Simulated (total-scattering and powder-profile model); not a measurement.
# A mixture of ZnIn₂S₄ and InS in a powder pattern

Simulated scans for Cu Kα₁ radiation of powders mixed from ZnIn₂S₄ (P6₃mc) and InS (Pnnm). The ticks mark the lines of each phase that reach 3 % of its strongest.

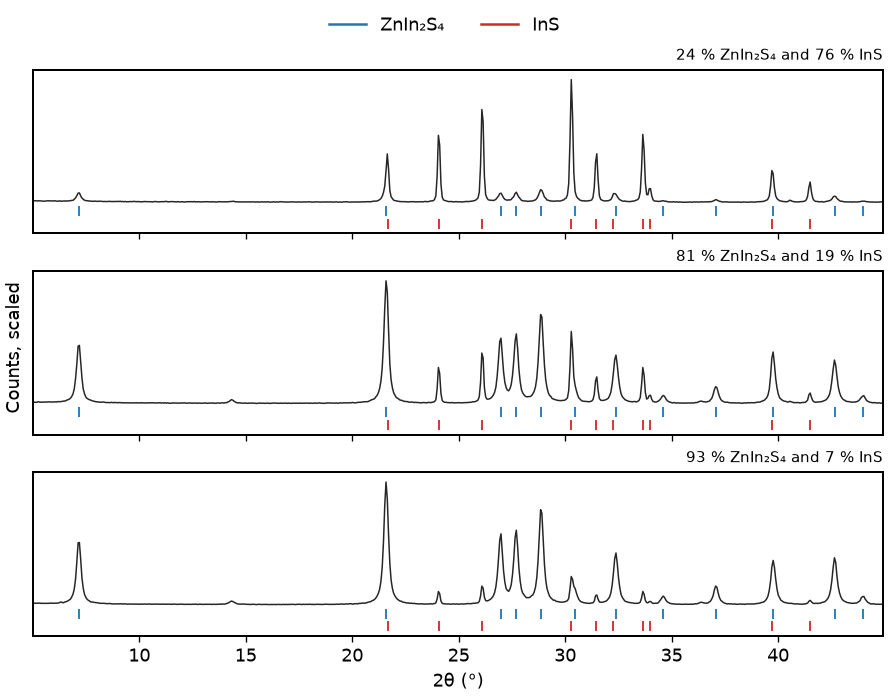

With 7 % by weight, InS shows itself at 26.1° by (120), which reaches 15 % of the highest peak. With 24 % by weight, ZnIn₂S₄ shows itself at 28.9° by (103), which reaches 10 % of the highest peak. Equal weights don't give equal lines: heights depend on what each structure scatters, on how many lines share it, and on how wide the lines are.
